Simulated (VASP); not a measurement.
# Band structure of AlN by r²SCAN and TB-mBJ

AlN in the hexagonal space group P6₃mc, a = 3.106 Å and c = 4.974 Å. The same cell and path were run with r²SCAN and TB-mBJ in VASP. Each set has its zero at its own valence-band top.

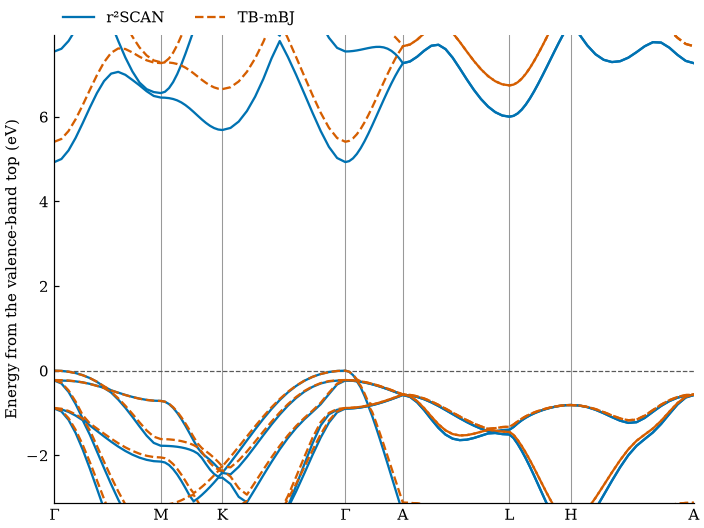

| functional | gap on the path (eV) | smallest vertical gap (eV) | valence top | conduction bottom |
| --- | --- | --- | --- | --- |
| r²SCAN | 4.93 | 4.93 | Γ | Γ |
| TB-mBJ | 5.41 | 5.41 | Γ | Γ |

TB-mBJ gives the widest gap on this path, 5.41 eV, and r²SCAN the narrowest, 4.93 eV: 0.48 eV apart. Both band edges stay at the same points.

Values given without a source come from calculations.

Measured cost of the runs behind these results (VASP, SCF and bands, AlN, 4 atoms, k-mesh 8×8×5, cutoff 520 eV), all on 4 MPI ranks of Intel Xeon Platinum 8259CL at 2.50GHz (Skylake/Cascade Lake), shared host:

| level | wall time |
| --- | --- |
| r2SCAN | 64 s |
| TB-mBJ | 58 s |
